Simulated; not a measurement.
Geometry relaxation, with input and output: Eu (part 1 of 2)

- system: Eu (Fmmm, 2 atoms in the cell)
- method: DFT r2SCAN, scalar-relativistic, plane waves, PAW, spin-polarised

The structure derives from an entry of the Crystallography Open Database. Figures and captions count atoms from 1; the log counts them from 0 in places.

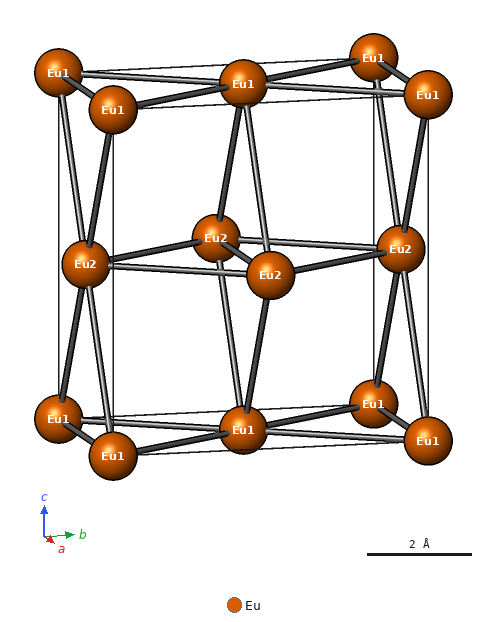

Figure 1. The structure as given in the input (ball-and-stick view of the cell 2 times as large as that of the calculation, set on its symmetry axes, seen slightly off an axis; atoms are numbered from 1 in the order of the input). Near neighbours in the crystal (not all of them lie inside the picture): Eu has 10 Eu at 3.76 to 4.10 Å.

Input file:
```yaml
crystal:
  lattice:
    - [2.2266778542, -2.2266778542, 2.0503586654]
    - [-2.2266778542, 2.2266778542, 2.0503586654]
    - [-4.8103447339, -4.8103447339, 0.0]
  atoms:
    - { symbol: Eu, position: [0.0, 0.0, 0.0], spin: 7.92 }
    - { symbol: Eu, position: [0.5, 0.5, 0.5], spin: -7.92 }
basis:
  ecutwfc: 500
  ecutrho_ratio: 4
kpoints:
  mp_grid: { grid: [12, 12, 8] }
hamiltonian:
  xc: r2scan
scf:
  occupations: { method: gaussian, width: 0.05 }
output:
  forces: true
  stress: true
  eigenvalues: true
  populations: true
magnetization:
  spin_polarized: true
relax:
  f_tol: 0.01
  max_steps: 40
  cell: { stress_tol: 0.1, fix: [volume] }
```

Hardware: 2 threads of Intel Xeon @ 2.50GHz (Skylake/Cascade Lake), 189 GiB of memory available, shared host.

Launch command:
```bash
dft run input.yaml --threads 2 --pin off --max-ram 5120MiB --backend cpu --events-out ev --progress --plain --runs-dir out
```

Output:
```
Warning: where an SCF of this run starts from atoms to list the orders of its open shells, Eu (site 0, from 0) starts with 6.32 μB on its 4f shell and 0.68 μB on its 5d shell, in the place of the 7.92 μB that the deck gives it: its open shells can hold no more by Hund's first rule. To start from spheres of the given moment, type scf.initial_density.shell_occupations: []
Warning: where an SCF of this run starts from atoms to list the orders of its open shells, Eu (site 1, from 0) starts with -6.32 μB on its 4f shell and -0.68 μB on its 5d shell, in the place of the -7.92 μB that the deck gives it: its open shells can hold no more by Hund's first rule. To start from spheres of the given moment, type scf.initial_density.shell_occupations: []
Eu: projections on atomic orbitals take those of the free atom [Kr 4d10] 4f7 5s2 5p6 5d0 6s2, of charge +0.00 (hamiltonian.pseudopotentials.projection_atoms); the dataset's partial waves leave at most 1.0e-3 of an orbital's norm unspanned inside its sphere
Engine: dft, x86_64-unknown-linux-gnu
Pseudopotentials: kind: paw
Pseudopotential: Eu, paw, valence charge 17, recommended cutoff 500 eV (meta_gga), Eu.paw
Functional definition: r2SCAN
  parameter k0 = 0.174
  parameter k1 = 0.065
  parameter a1 = 4.9479
  exchange = r2scan_x(k0 = k0, k1 = k1, a1 = a1)
  correlation = r2scan_c
Crystal: 2 atoms, lattice volume = 87.846 Å³
Basis set: ecut = 500 eV, 2249 PW (Γ), exchange–correlation on 120×120×200 points (64 copies of the dense FFT grid, shifted against one another)
Bands: 30, of which v1, the nominal top of the filled ones, is band 17 counted from 1 (16 counted from 0)
Symmetry: 8 space group operations
Space group: Cmmm (ITA 65), of the structure as read, at distance tolerance 4.4e-5 Å
Magnetic group: BNS 65.490 (UNI 588), of the structure as read, at distance tolerance 4.4e-5 Å
k-points: 215 of 1152
Non-local potential: Eu, projectors of the file, l = 0: 3, l = 1: 2, l = 2: 2, l = 3: 3
PAW form: soft (Blöchl's): semilocal exchange-correlation on the pseudo side does not see the compensation charge
PAW frozen core: Eu, regenerated for the run's functional (the file was generated under x = pbe(κ = 0.804, μ = 0.2195149727645171), c = pbe(β = 0.06672455060314922))
PAW one-centre angular grid: Eu, 2702 points (default); XC on 160 Gauss nodes
Initial density: superposition of atomic densities (chi_scale 0.1, normalization cell)
Starting moments: Σ|m| = 15.84 μB on 2 of 2 sites
Starting magnetic order: antiferromagnet; a translation exchanges its spin sublattices: spin-degenerate at every k-point
Initial wavefunctions: pseudopotential atomic-orbital guess
Functional: x = r2scan, c = r2scan; τ floored in thin density (d = 2e-4 eV/Å³)
iter 1 solved again at ethr=2.56e-3 eV; its pass at ethr=3.10e-3 eV (dr2=8.71e-1 eV) is discarded
SCF iter   1: F=—  HF=-17558.002946 eV  |F-HF|=—  |Δ(HF+E_count)|=         —  Δρ=4.05e-2 (↑4.05e-2 ↓4.05e-2)  dr2=8.68e-1  dr2_τ=3.56e-3  dr2_m=1.07e0  M=0.000 μB ∫|m|=14.279 μB  β_m=0.30  ethr=2.56e-3  ⟨swp⟩=5.2  Hψ=37533  notcnv=0  defer=26
Mixer restart at iter 1: flushing history
preconditioner: auto → Kerker (q_TF=auto, 2.329 Å⁻¹)  [metal: Δε(μ)=0.007 eV  Ē_g=4.154 eV  σ=0.050 eV  W_gap=0.08  n_scr=22 (ndim 8)  ℏωp=16.8 eV  f_vac=0.000  D(μ)=7.57/eV (n_scr^D=92)]
spin=Collinear: Kerker preconditioning applied to the charge; magnetization (m = ρ↑ − ρ↓) channel mixes plain (no charge-response kernel on spin).
SCF iter   2: F=—  HF=-17558.559110 eV  |F-HF|=—  |Δ(HF+E_count)|=   5.56e-1  Δρ=2.50e-2 (↑2.50e-2 ↓2.50e-2)  dr2=2.67e-1  dr2_τ=1.27e-2  dr2_m=4.29e-1  M=0.000 μB ∫|m|=14.314 μB  β_m=0.30  ethr=2.55e-3  ⟨swp⟩=3.3  Hψ=12475  notcnv=0  defer=1701  κ⁻¹=1.0e0(r=1)
SCF iter   3: F=—  HF=-17559.561788 eV  |F-HF|=—  |Δ(HF+E_count)|=    1.00e0  Δρ=1.07e-2 (↑1.07e-2 ↓1.07e-2)  dr2=7.78e-2  dr2_τ=1.86e-3  dr2_m=7.17e-2  M=0.000 μB ∫|m|=14.505 μB  β_m=0.30  ethr=7.86e-4  ⟨swp⟩=3.1  Hψ=13722  notcnv=0  defer=1683  κ⁻¹=7.2e-2(r=2)
SCF iter   4: F=—  HF=-17559.984758 eV  |F-HF|=—  |Δ(HF+E_count)|=   4.23e-1  Δρ=5.87e-3 (↑5.87e-3 ↓5.87e-3)  dr2=6.71e-2  dr2_τ=6.31e-4  dr2_m=1.28e-2  M=0.000 μB ∫|m|=14.689 μB  β_m=0.30  ethr=2.29e-4  ⟨swp⟩=3.1  Hψ=13584  notcnv=0  defer=1670  κ⁻¹=1.1e-2(r=3)
SCF iter   5: F=—  HF=-17560.002569 eV  |F-HF|=—  |Δ(HF+E_count)|=   1.78e-2  Δρ=5.72e-3 (↑5.72e-3 ↓5.72e-3)  dr2=6.61e-2  dr2_τ=6.94e-4  dr2_m=1.18e-2  M=0.000 μB ∫|m|=14.702 μB  β_m=0.30  ethr=1.97e-4  ⟨swp⟩=1.1  Hψ=6491  notcnv=0  defer=1670  κ⁻¹=7.6e-6(r=4)
SCF iter   6: F=—  HF=-17560.294904 eV  |F-HF|=—  |Δ(HF+E_count)|=   2.92e-1  Δρ=2.05e-3 (↑2.05e-3 ↓2.05e-3)  dr2=1.50e-2  dr2_τ=1.29e-4  dr2_m=1.30e-3  M=0.000 μB ∫|m|=15.024 μB  β_m=0.30  ethr=1.94e-4  ⟨swp⟩=3.4  Hψ=12457  notcnv=0  defer=1670  κ⁻¹=1.0e-6(r=5)
SCF iter   7: F=—  HF=-17560.316803 eV  |F-HF|=—  |Δ(HF+E_count)|=   2.19e-2  Δρ=1.46e-3 (↑1.46e-3 ↓1.46e-3)  dr2=6.26e-3  dr2_τ=1.17e-4  dr2_m=7.51e-4  M=0.000 μB ∫|m|=15.104 μB  β_m=0.30  ethr=4.40e-5  ⟨swp⟩=2.6  Hψ=12800  notcnv=0  defer=1613  κ⁻¹=9.7e-7(r=6)
SCF iter   8: F=—  HF=-17560.328399 eV  |F-HF|=—  |Δ(HF+E_count)|=   1.16e-2  Δρ=8.31e-4 (↑8.31e-4 ↓8.31e-4)  dr2=5.10e-4  dr2_τ=2.19e-5  dr2_m=4.41e-4  M=0.000 μB ∫|m|=15.205 μB  β_m=0.30  ethr=1.84e-5  ⟨swp⟩=2.3  Hψ=11389  notcnv=0  defer=1613  κ⁻¹=8.7e-7(r=7)
SCF iter   9: F=—  HF=-17560.330758 eV  |F-HF|=—  |Δ(HF+E_count)|=   2.36e-3  Δρ=7.04e-4 (↑7.04e-4 ↓7.04e-4)  dr2=9.55e-4  dr2_τ=6.00e-6  dr2_m=1.63e-4  M=0.000 μB ∫|m|=15.257 μB  β_m=0.30  ethr=1.50e-6  ⟨swp⟩=3.0  Hψ=12547  notcnv=0  defer=1613  κ⁻¹=7.7e-7(r=8)
SCF iter  10: F=—  HF=-17560.332848 eV  |F-HF|=—  |Δ(HF+E_count)|=   2.09e-3  Δρ=5.14e-4 (↑5.14e-4 ↓5.14e-4)  dr2=2.68e-4  dr2_τ=3.20e-6  dr2_m=1.64e-4  M=0.000 μB ∫|m|=15.256 μB  β_m=0.30  ethr=1.50e-6  ⟨swp⟩=2.1  Hψ=11881  notcnv=0  defer=1595  κ⁻¹=2.1e-6(r=8)
SCF iter  11: F=—  HF=-17560.337510 eV  |F-HF|=—  |Δ(HF+E_count)|=   4.66e-3  Δρ=2.94e-4 (↑2.94e-4 ↓2.94e-4)  dr2=9.21e-5  dr2_τ=1.25e-6  dr2_m=5.78e-5  M=0.000 μB ∫|m|=15.323 μB  β_m=0.30  ethr=7.89e-7  ⟨swp⟩=3.1  Hψ=13039  notcnv=0  defer=1592  κ⁻¹=1.2e-5(r=8)
SCF iter  12: F=—  HF=-17560.339029 eV  |F-HF|=—  |Δ(HF+E_count)|=   1.52e-3  Δρ=2.15e-4 (↑2.15e-4 ↓2.15e-4)  dr2=4.09e-5  dr2_τ=3.20e-7  dr2_m=2.87e-5  M=0.000 μB ∫|m|=15.354 μB  β_m=0.30  ethr=2.71e-7  ⟨swp⟩=2.9  Hψ=12158  notcnv=0  defer=1593  κ⁻¹=5.6e-5(r=8)
SCF iter  13: F=—  HF=-17560.339772 eV  |F-HF|=—  |Δ(HF+E_count)|=   7.43e-4  Δρ=8.12e-5 (↑8.12e-5 ↓8.12e-5)  dr2=1.07e-5  dr2_τ=2.19e-7  dr2_m=2.62e-6  M=0.000 μB ∫|m|=15.391 μB  β_m=0.30  ethr=1.20e-7  ⟨swp⟩=3.3  Hψ=12790  notcnv=0  defer=1595  κ⁻¹=2.0e-5(r=8)
SCF iter  14: F=—  HF=-17560.339787 eV  |F-HF|=—  |Δ(HF+E_count)|=   1.54e-5  Δρ=5.83e-5 (↑5.83e-5 ↓5.83e-5)  dr2=5.30e-6  dr2_τ=6.19e-8  dr2_m=1.72e-6  M=0.000 μB ∫|m|=15.390 μB  β_m=0.30  ethr=3.15e-8  ⟨swp⟩=2.0  Hψ=9941  notcnv=0  defer=1595  κ⁻¹=1.0e-4(r=8)
SCF iter  15: F=—  HF=-17560.339805 eV  |F-HF|=—  |Δ(HF+E_count)|=   1.73e-5  Δρ=5.23e-5 (↑5.23e-5 ↓5.23e-5)  dr2=4.72e-6  dr2_τ=2.11e-8  dr2_m=1.54e-6  M=0.000 μB ∫|m|=15.409 μB  β_m=0.30  ethr=1.56e-8  ⟨swp⟩=3.7  Hψ=12539  notcnv=0  defer=1595  κ⁻¹=3.4e-5(r=8)
SCF iter  16: F=—  HF=-17560.339835 eV  |F-HF|=—  |Δ(HF+E_count)|=   3.07e-5  Δρ=1.66e-5 (↑1.66e-5 ↓1.66e-5)  dr2=2.99e-7  dr2_τ=8.36e-9  dr2_m=1.33e-7  M=0.000 μB ∫|m|=15.401 μB  β_m=0.30  ethr=1.39e-8  ⟨swp⟩=3.0  Hψ=11069  notcnv=0  defer=1595  κ⁻¹=2.8e-5(r=8)
SCF iter  17: F=—  HF=-17560.339835 eV  |F-HF|=—  |Δ(HF+E_count)|=   4.31e-7  Δρ=1.65e-5 (↑1.65e-5 ↓1.65e-5)  dr2=3.25e-7  dr2_τ=2.32e-9  dr2_m=1.14e-7  M=0.000 μB ∫|m|=15.402 μB  β_m=0.30  ethr=8.81e-10  ⟨swp⟩=2.9  Hψ=10785  notcnv=0  defer=1595  κ⁻¹=4.1e-5(r=8)
SCF iter  18: F=—  HF=-17560.339837 eV  |F-HF|=—  |Δ(HF+E_count)|=   2.05e-6  Δρ=4.75e-6 (↑4.75e-6 ↓4.75e-6)  dr2=2.79e-8  dr2_τ=3.52e-10  dr2_m=7.96e-9  M=0.000 μB ∫|m|=15.402 μB  β_m=0.30  ethr=8.81e-10  ⟨swp⟩=2.6  Hψ=10348  notcnv=0  defer=1595  κ⁻¹=1.9e-4(r=8)
SCF iter  19: F=-17560.339837 eV  HF=-17560.339837 eV  |F-HF|=2.80e-8  |Δ(HF+E_count)|=   5.31e-8  Δρ=7.65e-6 (↑7.65e-6 ↓7.65e-6)  dr2=8.51e-8  dr2_τ=2.80e-10  dr2_m=2.10e-8  M=0.000 μB ∫|m|=15.402 μB  ethr=8.20e-11  ⟨swp⟩=12.0  Hψ=45735  notcnv=0
SCF 1 converged in 19 iterations: F = -17560.339837 eV  dr2 = 8.51e-8
  greatest PAW one-centre occupation: 0.998 electrons in one spin orbital (limit 2), on the Eu atom at site 1 (counted from 0), in its partial waves of l = 0
relax step   1: F+E_penalty+E_count = -17560.33983701 eV  Δ(F+E_penalty+E_count) = +0.000e0 eV  max|allowed force component| = 0.000e0 eV/Å  Δτ_max = 0.0000 Å  P = -0.291 GPa  Ω = 87.846 Å³  fix = [volume]  reactions: volume -0.291 GPa  (19 SCF iters, dr2 threshold 1.00e-7 eV, accepted)
Initial density: handed on by an earlier stage of this run
Starting moments: Σ|m| = 15.84 μB on 2 of 2 sites; this step starts from the density that it was given
Initial wavefunctions: pseudopotential atomic-orbital guess (no wavefunctions were taken with the density)
iter 1 solved again at ethr=5.48e-8 eV; its pass at ethr=3.10e-3 eV (dr2=1.86e-5 eV) is discarded
```

Time and hardware: the r2SCAN fixed-volume relaxation behind this (2 atoms in its input) took 4.9 min (wall time) on 2 threads of Intel Xeon at 2.5 GHz (Skylake/Cascade Lake). The machine was shared, and the program was a development build.
